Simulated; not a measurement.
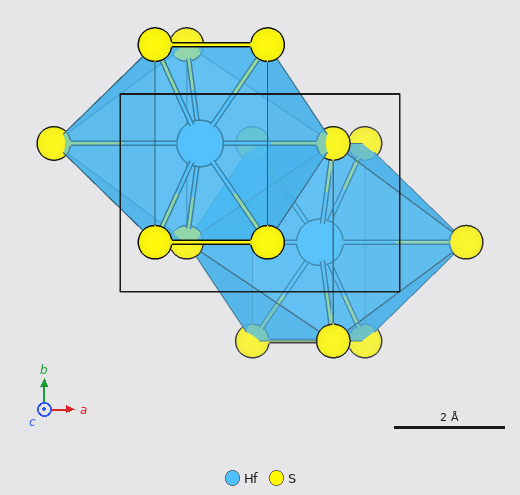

**Figure 1.** The starting structure (polyhedral view of the cell of the calculation, along the c axis; polyhedra are completed across the faces of the cell). An atom can appear more than once, as a periodic image.

# Geometry relaxation, with input and output: HfS$_{3}$ (part 1 of 2)

HfS$_{3}$ (P2₁/m, 8 atoms in the cell), computed with DFT PBE, scalar-relativistic, plane waves, PAW, no spin polarisation.

The structure derives from a Materials Project entry. It belongs to a series of runs on one base structure; here: relaxed kmesh: [6, 8, 4] Gamma-centred.

The program's output:
```
Engine: dft, x86_64-unknown-linux-gnu
Pseudopotentials: kind: paw
Pseudopotential: Hf, paw, valence charge 26, recommended cutoff 420 eV (normal), Hf.paw
Pseudopotential: S, paw, valence charge 6, recommended cutoff 420 eV (normal), S.paw
Functional definition: PBE
  parameter kappa = 0.804
  parameter beta = 0.06672455060314922
  exchange = pbe_x(kappa = kappa, mu = beta*pi^2/3)
  correlation = pbe_c(beta = beta)
Crystal: 8 atoms, lattice volume = 167.943 Å³
Basis set: ecut = 420 eV, 3297 PW (Γ), exchange–correlation on 72×50×128 points (8 copies of the dense FFT grid, shifted against one another)
Bands: 53, of which v1, the nominal top of the filled ones, is band 44 counted from 1 (43 counted from 0)
Symmetry: 4 space group operations
Space group: P21/m (ITA 11), of the structure as read, at distance tolerance 5.5e-5 Å
k-points: 70 of 192
Non-local potential: Hf, projectors of the file, l = 0: 3, l = 1: 2, l = 2: 2, l = 3: 3
Non-local potential: S, projectors of the file, l = 0: 2, l = 1: 2, l = 2: 2
PAW form: soft (Blöchl's): semilocal exchange-correlation on the pseudo side does not see the compensation charge
PAW one-centre angular grid: Hf, 590 points (default); XC on 64 Gauss nodes
PAW one-centre angular grid: S, 110 points (default); XC on 64 Gauss nodes
Initial density: superposition of atomic densities (neutral atoms: chi_scale 0, normalization atom), corrected by the library's trained network
Initial wavefunctions: pseudopotential atomic-orbital guess
Functional: x = pbe(κ = 0.804, μ = 0.2195149727645171), c = pbe(β = 0.06672455060314922)
SCF iter   1: F=—  HF=-36864.560751 eV  |F-HF|=—  |Δ(HF+E_count)|=         —  Δρ=3.61e-3  dr2=3.45e-2  ethr=1.77e-3  ⟨swp⟩=6.2  Hψ=14544  notcnv=0  defer=4
preconditioner: auto → Resta (q_TF=auto, 2.450 Å⁻¹)  ε∞=5.5  [insulator: Δε(μ)=1.115 eV  Ē_g=11.504 eV  σ=0.020 eV  W_gap=1.00  n_scr=40 (ndim 8)  ℏωp=24.3 eV  f_vac=0.067  D(μ)=0.00/eV (n_scr^D=0)  ε∞_Penn≈5.5]
SCF iter   2: F=—  HF=-36864.558155 eV  |F-HF|=—  |Δ(HF+E_count)|=   2.60e-3  Δρ=1.95e-3  dr2=7.42e-3  ethr=3.92e-5  ⟨swp⟩=2.8  Hψ=6597  notcnv=0  defer=221
SCF iter   3: F=—  HF=-36864.560217 eV  |F-HF|=—  |Δ(HF+E_count)|=   2.06e-3  Δρ=4.54e-4  dr2=5.54e-4  ethr=8.44e-6  ⟨swp⟩=2.0  Hψ=5019  notcnv=0  defer=221
SCF iter   4: F=—  HF=-36864.560420 eV  |F-HF|=—  |Δ(HF+E_count)|=   2.03e-4  Δρ=1.61e-4  dr2=6.08e-5  ethr=6.30e-7  ⟨swp⟩=2.0  Hψ=6207  notcnv=0  defer=221
SCF iter   5: F=—  HF=-36864.560157 eV  |F-HF|=—  |Δ(HF+E_count)|=   2.63e-4  Δρ=8.92e-5  dr2=2.01e-5  ethr=6.90e-8  ⟨swp⟩=2.0  Hψ=6569  notcnv=0  defer=221
SCF iter   6: F=—  HF=-36864.560160 eV  |F-HF|=—  |Δ(HF+E_count)|=   3.09e-6  Δρ=3.60e-5  dr2=3.54e-6  ethr=2.28e-8  ⟨swp⟩=2.0  Hψ=5815  notcnv=0  defer=221
SCF iter   7: F=—  HF=-36864.560164 eV  |F-HF|=—  |Δ(HF+E_count)|=   3.68e-6  Δρ=8.72e-6  dr2=2.62e-7  ethr=4.02e-9  ⟨swp⟩=2.8  Hψ=6404  notcnv=0  defer=221
SCF iter   8: F=-36864.560164 eV  HF=-36864.560164 eV  |F-HF|=1.43e-9  |Δ(HF+E_count)|=   3.24e-7  Δρ=2.41e-6  dr2=1.87e-8  ethr=1.14e-10  ⟨swp⟩=9.9  Hψ=15258  notcnv=0
SCF 1 converged in 8 iterations: F = -36864.560164 eV  dr2 = 1.87e-8
  greatest PAW one-centre occupation: 0.998 electrons in one spin orbital (limit 2), on the Hf atom at site 1 (counted from 0), in its partial waves of l = 0
relax step   1: F+E_penalty+E_count = -36864.56016386 eV  Δ(F+E_penalty+E_count) = +0.000e0 eV  max|allowed force component| = 4.515e-1 eV/Å  Δτ_max = 0.0000 Å  P = +2.149 GPa  Ω = 167.943 Å³  (8 SCF iters, dr2 threshold 1.00e-7 eV, accepted)
Crystal: 8 atoms, lattice volume = 178.525 Å³
Basis set: ecut = 420 eV, 3459 PW (Γ), exchange–correlation on 72×50×128 points (8 copies of the dense FFT grid, shifted against one another)
Initial density: handed on by an earlier stage of this run
Initial wavefunctions: those handed on with the density
iter 1 solved again at ethr=5.62e-4 eV; its pass at ethr=3.10e-3 eV (dr2=4.94e-1 eV) is discarded
SCF iter   1: F=—  HF=-36864.694018 eV  |F-HF|=—  |Δ(HF+E_count)|=         —  Δρ=1.18e-2  dr2=4.97e-1  ethr=5.62e-4  ⟨swp⟩=1.6  Hψ=17539  notcnv=0
preconditioner: auto → Resta (q_TF=auto, 2.425 Å⁻¹)  ε∞=5.3  [insulator: Δε(μ)=1.275 eV  Ē_g=11.396 eV  σ=0.020 eV  W_gap=1.00  n_scr=44 (ndim 8)  ℏωp=23.6 eV  f_vac=0.128  D(μ)=0.00/eV (n_scr^D=0)  ε∞_Penn≈5.3]
SCF iter   2: F=—  HF=-36864.599916 eV  |F-HF|=—  |Δ(HF+E_count)|=   9.41e-2  Δρ=5.89e-3  dr2=6.28e-2  ethr=5.62e-4  ⟨swp⟩=3.1  Hψ=5841  notcnv=0
SCF iter   3: F=—  HF=-36864.587751 eV  |F-HF|=—  |Δ(HF+E_count)|=   1.22e-2  Δρ=1.88e-3  dr2=8.60e-3  ethr=7.14e-5  ⟨swp⟩=3.2  Hψ=7210  notcnv=0
SCF iter   4: F=—  HF=-36864.586912 eV  |F-HF|=—  |Δ(HF+E_count)|=   8.39e-4  Δρ=8.48e-4  dr2=1.64e-3  ethr=9.78e-6  ⟨swp⟩=2.3  Hψ=7405  notcnv=0
SCF iter   5: F=—  HF=-36864.586607 eV  |F-HF|=—  |Δ(HF+E_count)|=   3.05e-4  Δρ=3.33e-4  dr2=3.22e-4  ethr=1.86e-6  ⟨swp⟩=2.0  Hψ=6648  notcnv=0
SCF iter   6: F=—  HF=-36864.586711 eV  |F-HF|=—  |Δ(HF+E_count)|=   1.04e-4  Δρ=9.93e-5  dr2=3.11e-5  ethr=3.65e-7  ⟨swp⟩=2.0  Hψ=5653  notcnv=0
SCF iter   7: F=—  HF=-36864.586747 eV  |F-HF|=—  |Δ(HF+E_count)|=   3.62e-5  Δρ=1.98e-5  dr2=1.02e-6  ethr=3.54e-8  ⟨swp⟩=2.0  Hψ=6227  notcnv=0
SCF iter   8: F=-36864.586749 eV  HF=-36864.586749 eV  |F-HF|=7.28e-8  |Δ(HF+E_count)|=   1.89e-6  Δρ=6.27e-6  dr2=1.04e-7  ethr=9.09e-10  ⟨swp⟩=7.1  Hψ=15865  notcnv=0
SCF 2 converged in 8 iterations: F = -36864.586749 eV  dr2 = 1.04e-7
relax step   2: F+E_penalty+E_count = -36864.58674933 eV  Δ(F+E_penalty+E_count) = -2.659e-2 eV  max|allowed force component| = 2.133e-1 eV/Å  Δτ_max = 0.1268 Å  P = -0.287 GPa  Ω = 178.525 Å³  energy of the carried Pulay correction = -1.203e-3 eV  (8 SCF iters, dr2 threshold 8.00e-7 eV, accepted)
Crystal: 8 atoms, lattice volume = 178.042 Å³
Basis set: ecut = 420 eV, 3451 PW (Γ), exchange–correlation on 72×50×128 points (8 copies of the dense FFT grid, shifted against one another)
iter 1 solved again at ethr=1.51e-5 eV; its pass at ethr=3.10e-3 eV (dr2=1.33e-2 eV) is discarded
SCF iter   1: F=—  HF=-36864.610822 eV  |F-HF|=—  |Δ(HF+E_count)|=         —  Δρ=3.18e-3  dr2=1.36e-2  ethr=1.51e-5  ⟨swp⟩=2.6  Hψ=18113  notcnv=0
preconditioner: auto → Resta (q_TF=auto, 2.426 Å⁻¹)  ε∞=5.3  [insulator: Δε(μ)=1.124 eV  Ē_g=11.424 eV  σ=0.020 eV  W_gap=1.00  n_scr=44 (ndim 8)  ℏωp=23.6 eV  f_vac=0.116  D(μ)=0.00/eV (n_scr^D=0)  ε∞_Penn≈5.3]
SCF iter   2: F=—  HF=-36864.608260 eV  |F-HF|=—  |Δ(HF+E_count)|=   2.56e-3  Δρ=1.55e-3  dr2=2.45e-3  ethr=1.51e-5  ⟨swp⟩=3.2  Hψ=5929  notcnv=0
SCF iter   3: F=—  HF=-36864.607923 eV  |F-HF|=—  |Δ(HF+E_count)|=   3.37e-4  Δρ=3.21e-4  dr2=1.34e-4  ethr=2.78e-6  ⟨swp⟩=2.1  Hψ=5682  notcnv=0
SCF iter   4: F=—  HF=-36864.608065 eV  |F-HF|=—  |Δ(HF+E_count)|=   1.43e-4  Δρ=1.08e-4  dr2=2.63e-5  ethr=1.52e-7  ⟨swp⟩=2.0  Hψ=6787  notcnv=0
SCF iter   5: F=—  HF=-36864.608041 eV  |F-HF|=—  |Δ(HF+E_count)|=   2.40e-5  Δρ=4.99e-5  dr2=5.35e-6  ethr=2.99e-8  ⟨swp⟩=2.0  Hψ=6790  notcnv=0
SCF iter   6: F=-36864.608044 eV  HF=-36864.608043 eV  |F-HF|=3.09e-7  |Δ(HF+E_count)|=   1.95e-6  Δρ=1.41e-5  dr2=6.10e-7  ethr=9.09e-10  ⟨swp⟩=4.0  Hψ=15720  notcnv=0
SCF 3 converged in 6 iterations: F = -36864.608044 eV  dr2 = 6.10e-7
relax step   3: F+E_penalty+E_count = -36864.60804365 eV  Δ(F+E_penalty+E_count) = -2.129e-2 eV  max|allowed force component| = 4.381e-2 eV/Å  Δτ_max = 0.0314 Å  P = -0.338 GPa  Ω = 178.042 Å³  energy of the carried Pulay correction = -1.150e-3 eV  (6 SCF iters, dr2 threshold 8.00e-7 eV, accepted)
Crystal: 8 atoms, lattice volume = 180.558 Å³
Basis set: ecut = 420 eV, 3531 PW (Γ), exchange–correlation on 72×50×128 points (8 copies of the dense FFT grid, shifted against one another)
iter 1 solved again at ethr=5.08e-5 eV; its pass at ethr=3.10e-3 eV (dr2=4.47e-2 eV) is discarded
SCF iter   1: F=—  HF=-36864.623259 eV  |F-HF|=—  |Δ(HF+E_count)|=         —  Δρ=4.71e-3  dr2=4.42e-2  ethr=5.08e-5  ⟨swp⟩=2.6  Hψ=17731  notcnv=0
preconditioner: auto → Resta (q_TF=auto, 2.420 Å⁻¹)  ε∞=5.2  [insulator: Δε(μ)=1.140 eV  Ē_g=11.424 eV  σ=0.020 eV  W_gap=1.00  n_scr=44 (ndim 8)  ℏωp=23.4 eV  f_vac=0.135  D(μ)=0.00/eV (n_scr^D=0)  ε∞_Penn≈5.2]
SCF iter   2: F=—  HF=-36864.614561 eV  |F-HF|=—  |Δ(HF+E_count)|=   8.70e-3  Δρ=2.43e-3  dr2=8.04e-3  ethr=5.02e-5  ⟨swp⟩=3.1  Hψ=5797  notcnv=0
SCF iter   3: F=—  HF=-36864.613094 eV  |F-HF|=—  |Δ(HF+E_count)|=   1.47e-3  Δρ=5.33e-4  dr2=6.86e-4  ethr=9.14e-6  ⟨swp⟩=2.2  Hψ=5521  notcnv=0
SCF iter   4: F=—  HF=-36864.613150 eV  |F-HF|=—  |Δ(HF+E_count)|=   5.60e-5  Δρ=1.72e-4  dr2=9.36e-5  ethr=7.79e-7  ⟨swp⟩=2.0  Hψ=6568  notcnv=0
SCF iter   5: F=—  HF=-36864.613155 eV  |F-HF|=—  |Δ(HF+E_count)|=   5.31e-6  Δρ=1.07e-4  dr2=3.53e-5  ethr=1.06e-7  ⟨swp⟩=2.0  Hψ=6782  notcnv=0
SCF iter   6: F=—  HF=-36864.613152 eV  |F-HF|=—  |Δ(HF+E_count)|=   3.45e-6  Δρ=5.07e-5  dr2=6.50e-6  ethr=4.01e-8  ⟨swp⟩=2.0  Hψ=6784  notcnv=0
SCF iter   7: F=-36864.613158 eV  HF=-36864.613158 eV  |F-HF|=2.31e-7  |Δ(HF+E_count)|=   5.75e-6  Δρ=1.04e-5  dr2=2.97e-7  ethr=8.03e-10  ⟨swp⟩=5.0  Hψ=17540  notcnv=0
SCF 4 converged in 7 iterations: F = -36864.613158 eV  dr2 = 2.97e-7
relax step   4: F+E_penalty+E_count = -36864.61315781 eV  Δ(F+E_penalty+E_count) = -5.114e-3 eV  max|allowed force component| = 4.361e-2 eV/Å  Δτ_max = 0.0609 Å  P = +0.048 GPa  Ω = 180.558 Å³  energy of the carried Pulay correction = -1.426e-3 eV  (7 SCF iters, dr2 threshold 7.06e-7 eV, accepted)
Crystal: 8 atoms, lattice volume = 181.531 Å³
Basis set: ecut = 420 eV, 3563 PW (Γ), exchange–correlation on 72×50×128 points (8 copies of the dense FFT grid, shifted against one another)
iter 1 solved again at ethr=8.56e-6 eV; its pass at ethr=3.10e-3 eV (dr2=7.53e-3 eV) is discarded
SCF iter   1: F=—  HF=-36864.615184 eV  |F-HF|=—  |Δ(HF+E_count)|=         —  Δρ=1.94e-3  dr2=7.02e-3  ethr=8.56e-6  ⟨swp⟩=2.8  Hψ=16899  notcnv=0
preconditioner: auto → Resta (q_TF=auto, 2.418 Å⁻¹)  ε∞=5.2  [insulator: Δε(μ)=1.134 eV  Ē_g=11.425 eV  σ=0.020 eV  W_gap=1.00  n_scr=46 (ndim 8)  ℏωp=23.4 eV  f_vac=0.138  D(μ)=0.00/eV (n_scr^D=0)  ε∞_Penn≈5.2]
SCF iter   2: F=—  HF=-36864.613865 eV  |F-HF|=—  |Δ(HF+E_count)|=   1.32e-3  Δρ=9.92e-4  dr2=1.18e-3  ethr=7.97e-6  ⟨swp⟩=2.1  Hψ=5418  notcnv=0
SCF iter   3: F=—  HF=-36864.613695 eV  |F-HF|=—  |Δ(HF+E_count)|=   1.70e-4  Δρ=2.35e-4  dr2=1.28e-4  ethr=1.34e-6  ⟨swp⟩=2.0  Hψ=6257  notcnv=0
SCF iter   4: F=—  HF=-36864.613678 eV  |F-HF|=—  |Δ(HF+E_count)|=   1.68e-5  Δρ=1.06e-4  dr2=2.52e-5  ethr=1.46e-7  ⟨swp⟩=2.0  Hψ=6744  notcnv=0
SCF iter   5: F=—  HF=-36864.613704 eV  |F-HF|=—  |Δ(HF+E_count)|=   2.64e-5  Δρ=3.85e-5  dr2=5.11e-6  ethr=2.86e-8  ⟨swp⟩=2.0  Hψ=6694  notcnv=0
SCF iter   6: F=—  HF=-36864.613707 eV  |F-HF|=—  |Δ(HF+E_count)|=   2.17e-6  Δρ=1.44e-5  dr2=8.33e-7  ethr=5.80e-9  ⟨swp⟩=3.0  Hψ=6476  notcnv=0
SCF iter   7: F=-36864.613707 eV  HF=-36864.613707 eV  |F-HF|=3.75e-8  |Δ(HF+E_count)|=   6.78e-7  Δρ=3.41e-6  dr2=3.32e-8  ethr=1.35e-10  ⟨swp⟩=4.2  Hψ=16626  notcnv=0
SCF 5 converged in 7 iterations: F = -36864.613707 eV  dr2 = 3.32e-8
relax step   5: F+E_penalty+E_count = -36864.61370732 eV  Δ(F+E_penalty+E_count) = -5.495e-4 eV  max|allowed force component| = 1.164e-2 eV/Å  Δτ_max = 0.0228 Å  P = -0.009 GPa  Ω = 181.531 Å³  energy of the carried Pulay correction = -1.532e-3 eV  (7 SCF iters, dr2 threshold 1.19e-7 eV, accepted)
Crystal: 8 atoms, lattice volume = 181.931 Å³
Basis set: ecut = 420 eV, 3573 PW (Γ), exchange–correlation on 72×50×128 points (8 copies of the dense FFT grid, shifted against one another)
iter 1 solved again at ethr=1.50e-6 eV; its pass at ethr=3.10e-3 eV (dr2=1.32e-3 eV) is discarded
SCF iter   1: F=—  HF=-36864.614039 eV  |F-HF|=—  |Δ(HF+E_count)|=         —  Δρ=7.49e-4  dr2=1.25e-3  ethr=1.50e-6  ⟨swp⟩=2.3  Hψ=16695  notcnv=0
preconditioner: auto → Resta (q_TF=auto, 2.417 Å⁻¹)  ε∞=5.2  [insulator: Δε(μ)=1.132 eV  Ē_g=11.429 eV  σ=0.020 eV  W_gap=1.00  n_scr=46 (ndim 8)  ℏωp=23.4 eV  f_vac=0.140  D(μ)=0.00/eV (n_scr^D=0)  ε∞_Penn≈5.2]
SCF iter   2: F=—  HF=-36864.613815 eV  |F-HF|=—  |Δ(HF+E_count)|=   2.23e-4  Δρ=3.86e-4  dr2=1.86e-4  ethr=1.42e-6  ⟨swp⟩=2.0  Hψ=4754  notcnv=0
SCF iter   3: F=—  HF=-36864.613785 eV  |F-HF|=—  |Δ(HF+E_count)|=   3.00e-5  Δρ=1.03e-4  dr2=2.26e-5  ethr=2.11e-7  ⟨swp⟩=2.0  Hψ=5976  notcnv=0
SCF iter   4: F=—  HF=-36864.613769 eV  |F-HF|=—  |Δ(HF+E_count)|=   1.64e-5  Δρ=4.37e-5  dr2=4.26e-6  ethr=2.57e-8  ⟨swp⟩=2.0  Hψ=6752  notcnv=0
SCF iter   5: F=—  HF=-36864.613768 eV  |F-HF|=—  |Δ(HF+E_count)|=   1.20e-6  Δρ=1.66e-5  dr2=9.57e-7  ethr=4.84e-9  ⟨swp⟩=2.0  Hψ=6720  notcnv=0
SCF iter   6: F=—  HF=-36864.613768 eV  |F-HF|=—  |Δ(HF+E_count)|=   3.78e-7  Δρ=5.33e-6  dr2=1.22e-7  ethr=1.09e-9  ⟨swp⟩=2.0  Hψ=4951  notcnv=0
SCF iter   7: F=-36864.613768 eV  HF=-36864.613768 eV  |F-HF|=3.14e-9  |Δ(HF+E_count)|=   9.49e-8  Δρ=1.26e-6  dr2=4.55e-9  ethr=1.27e-11  ⟨swp⟩=4.7  Hψ=17496  notcnv=0
SCF 6 converged in 7 iterations: F = -36864.613768 eV  dr2 = 4.55e-9
relax step   6: F+E_penalty+E_count = -36864.61376815 eV  Δ(F+E_penalty+E_count) = -6.083e-5 eV  max|allowed force component| = 5.932e-3 eV/Å  Δτ_max = 0.0095 Å  P = +0.020 GPa  Ω = 181.931 Å³  energy of the carried Pulay correction = -1.575e-3 eV  (7 SCF iters, dr2 threshold 1.11e-8 eV, accepted)
Crystal: 8 atoms, lattice volume = 182.367 Å³
Basis set: ecut = 420 eV, 3575 PW (Γ), exchange–correlation on 72×50×128 points (8 copies of the dense FFT grid, shifted against one another)
iter 1 solved again at ethr=1.45e-6 eV; its pass at ethr=3.10e-3 eV (dr2=1.28e-3 eV) is discarded
SCF iter   1: F=—  HF=-36864.614063 eV  |F-HF|=—  |Δ(HF+E_count)|=         —  Δρ=7.42e-4  dr2=1.18e-3  ethr=1.45e-6  ⟨swp⟩=2.7  Hψ=16493  notcnv=0
preconditioner: auto → Resta (q_TF=auto, 2.416 Å⁻¹)  ε∞=5.2  [insulator: Δε(μ)=1.132 eV  Ē_g=11.428 eV  σ=0.020 eV  W_gap=1.00  n_scr=46 (ndim 8)  ℏωp=23.3 eV  f_vac=0.142  D(μ)=0.00/eV (n_scr^D=0)  ε∞_Penn≈5.2]
SCF iter   2: F=—  HF=-36864.613850 eV  |F-HF|=—  |Δ(HF+E_count)|=   2.13e-4  Δρ=3.81e-4  dr2=1.82e-4  ethr=1.35e-6  ⟨swp⟩=2.0  Hψ=4759  notcnv=0
SCF iter   3: F=—  HF=-36864.613822 eV  |F-HF|=—  |Δ(HF+E_count)|=   2.79e-5  Δρ=1.01e-4  dr2=2.26e-5  ethr=2.07e-7  ⟨swp⟩=2.0  Hψ=5996  notcnv=0
SCF iter   4: F=—  HF=-36864.613760 eV  |F-HF|=—  |Δ(HF+E_count)|=   6.21e-5  Δρ=4.48e-5  dr2=4.41e-6  ethr=2.57e-8  ⟨swp⟩=2.0  Hψ=6758  notcnv=0
SCF iter   5: F=—  HF=-36864.613760 eV  |F-HF|=—  |Δ(HF+E_count)|=   6.97e-7  Δρ=1.59e-5  dr2=8.93e-7  ethr=5.01e-9  ⟨swp⟩=2.0  Hψ=6551  notcnv=0
SCF iter   6: F=—  HF=-36864.613761 eV  |F-HF|=—  |Δ(HF+E_count)|=   3.71e-7  Δρ=5.49e-6  dr2=1.22e-7  ethr=1.02e-9  ⟨swp⟩=2.0  Hψ=4955  notcnv=0
SCF iter   7: F=—  HF=-36864.613761 eV  |F-HF|=—  |Δ(HF+E_count)|=   9.79e-8  Δρ=1.29e-6  dr2=4.81e-9  ethr=1.38e-10  ⟨swp⟩=2.0  Hψ=6230  notcnv=0
SCF iter   8: F=—  HF=-36864.613761 eV  |F-HF|=—  |Δ(HF+E_count)|=   6.24e-9  Δρ=4.54e-7  dr2=5.96e-10  ethr=5.47e-12  ⟨swp⟩=2.2  Hψ=6596  notcnv=0
SCF iter   9: F=—  HF=-36864.613761 eV  |F-HF|=—  |Δ(HF+E_count)|=  5.97e-10  Δρ=1.71e-7  dr2=8.21e-11  ethr=1.00e-12  ⟨swp⟩=5.5  Hψ=16436  notcnv=0
SCF iter  10: F=-36864.613761 eV  HF=-36864.613761 eV  |F-HF|=1.46e-11  |Δ(HF+E_count)|=  5.82e-11  Δρ=4.69e-8  dr2=6.15e-12  ethr=1.00e-12  ⟨swp⟩=4.1  Hψ=13226  notcnv=0
SCF 7 converged in 10 iterations: F = -36864.613761 eV  dr2 = 6.15e-12
relax step   7: F+E_penalty+E_count = -36864.61376092 eV  Δ(F+E_penalty+E_count) = +7.238e-6 eV  max|allowed force component| = 2.796e-3 eV/Å  Δτ_max = 0.0087 Å  P = +0.007 GPa  Ω = 182.367 Å³  energy of the carried Pulay correction = -1.622e-3 eV  (10 SCF iters, accepted)
Basis set: ecut = 420 eV, 3575 PW (Γ), exchange–correlation on 72×50×144 points (8 copies of the dense FFT grid, shifted against one another)
Initial wavefunctions: pseudopotential atomic-orbital guess (no wavefunctions were taken with the density)
iter 1 solved again at ethr=1.40e-7 eV; its pass at ethr=3.10e-3 eV (dr2=1.23e-4 eV) is discarded
SCF iter   1: F=—  HF=-36864.616268 eV  |F-HF|=—  |Δ(HF+E_count)|=         —  Δρ=8.54e-5  dr2=1.73e-6  ethr=1.40e-7  ⟨swp⟩=3.3  Hψ=24731  notcnv=0
preconditioner: auto → Resta (q_TF=auto, 2.416 Å⁻¹)  ε∞=5.2  [insulator: Δε(μ)=1.129 eV  Ē_g=11.429 eV  σ=0.020 eV  W_gap=1.00  n_scr=46 (ndim 8)  ℏωp=23.3 eV  f_vac=0.143  D(μ)=0.00/eV (n_scr^D=0)  ε∞_Penn≈5.2]
SCF iter   2: F=—  HF=-36864.616126 eV  |F-HF|=—  |Δ(HF+E_count)|=   1.43e-4  Δρ=4.61e-5  dr2=9.29e-7  ethr=1.97e-9  ⟨swp⟩=2.0  Hψ=6790  notcnv=0
SCF iter   3: F=—  HF=-36864.616127 eV  |F-HF|=—  |Δ(HF+E_count)|=   1.52e-6  Δρ=2.72e-5  dr2=1.90e-7  ethr=1.06e-9  ⟨swp⟩=2.0  Hψ=6628  notcnv=0
SCF iter   4: F=—  HF=-36864.616128 eV  |F-HF|=—  |Δ(HF+E_count)|=   9.34e-7  Δρ=8.09e-6  dr2=2.27e-8  ethr=2.16e-10  ⟨swp⟩=2.1  Hψ=6277  notcnv=0
SCF iter   5: F=—  HF=-36864.616128 eV  |F-HF|=—  |Δ(HF+E_count)|=   8.25e-8  Δρ=1.14e-6  dr2=4.01e-10  ethr=2.58e-11  ⟨swp⟩=2.0  Hψ=6594  notcnv=0
SCF iter   6: F=-36864.616128 eV  HF=-36864.616128 eV  |F-HF|=2.91e-11  |Δ(HF+E_count)|=   1.58e-9  Δρ=1.31e-7  dr2=1.79e-11  ethr=1.00e-12  ⟨swp⟩=5.1  Hψ=14320  notcnv=0
SCF 8 converged in 6 iterations: F = -36864.616128 eV  dr2 = 1.79e-11
relax step   8: F+E_penalty+E_count = -36864.61612806 eV  Δ(F+E_penalty+E_count) = -2.367e-3 eV  max|allowed force component| = 2.675e-3 eV/Å  Δτ_max = 0.0000 Å  P = +0.017 GPa  Ω = 182.367 Å³  stress off target by 3.50e-2 GPa  SCF on the basis re-selected at this cell (its energy is not comparable with the rows above)  (6 SCF iters)
```

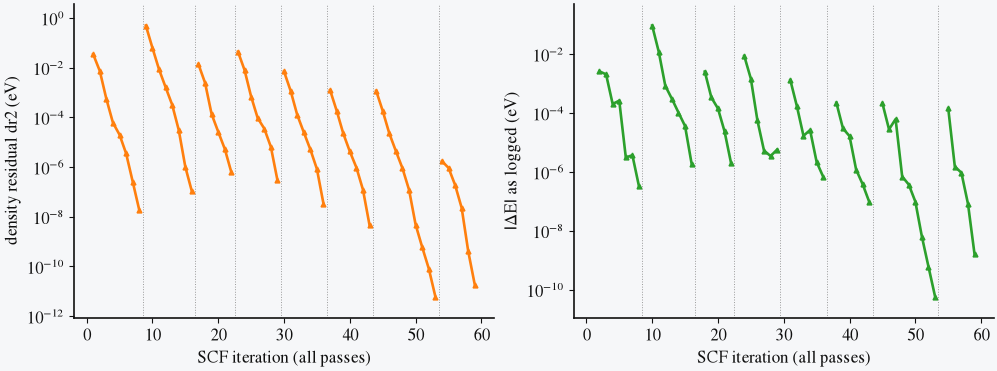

**Figure 2.** Convergence of the self-consistent field: density residual dr2 and size of the energy change against the SCF iteration. The dotted lines part the SCF passes of the relaxation: geometry steps, rejected trials and re-solves on a re-selected basis. The 8 passes take 6 to 10 iterations each, 59 in all.

Cost: the PBE cell relaxation behind this (8 atoms in its input) took 5.9 min (wall time) on 2 threads of Intel Xeon at 2.5 GHz (Skylake/Cascade Lake), with a peak memory of 0.8 GiB. Launch command: `dft run input.yaml --threads 2 --pin off --max-ram 5120MiB --backend cpu --events-out ev --progress --plain --runs-dir out`. The host was shared, and the program was a development build.
